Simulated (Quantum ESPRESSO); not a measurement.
# Ag: Eliashberg function

Ag (space group Fm3̄m, No. 225), a = 4.003 Å. Computed with LDA in Quantum ESPRESSO: phonons by linear response on 4 × 4 × 4 wavevectors and couplings interpolated to a 32 × 32 × 32 mesh.

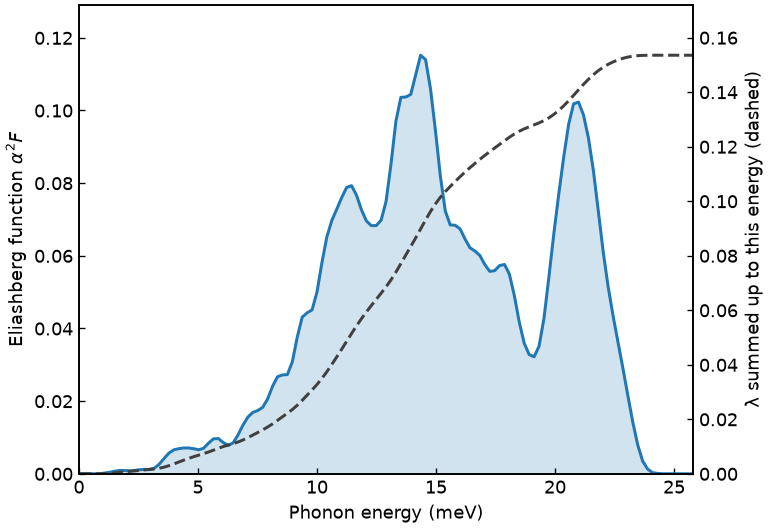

α²F counts the phonons at each energy, weighted by how strongly they scatter electrons at the Fermi level; λ is twice the integral of α²F(ω)/ω. The dashed line ends at λ = 0.15. Phonons under 13.5 meV supply half of it. The logarithmic mean of the phonon energies, weighted by the coupling, is 12.7 meV. The density of states at the Fermi level is 0.12 per eV, spin and cell.

Wall times in the study that this comes from, which may hold more runs than are used here (LDA, Ag, 1 atom, cutoff 1170.1 eV), all on 8 MPI ranks of Arm Neoverse N1, shared host:

| program | run | k-mesh | q-mesh | fine q-mesh | dense mesh | wall time |
| --- | --- | --- | --- | --- | --- | --- |
| Quantum ESPRESSO's pw.x | SCF | 12×12×12 | – | – | – | 11 s |
| Quantum ESPRESSO's ph.x | phonons by linear response | 12×12×12 | 4×4×4 | – | – | 23 min |
| Quantum ESPRESSO's epw.x | Eliashberg function and coupling | 8×8×8 | 4×4×4 | 16×16×16 | 32×32×32 | 78 s |

Each time is that of one step. Some steps read the files of earlier runs, which need not all be listed here.

[This study's Quantum ESPRESSO runs used version 7.5.]
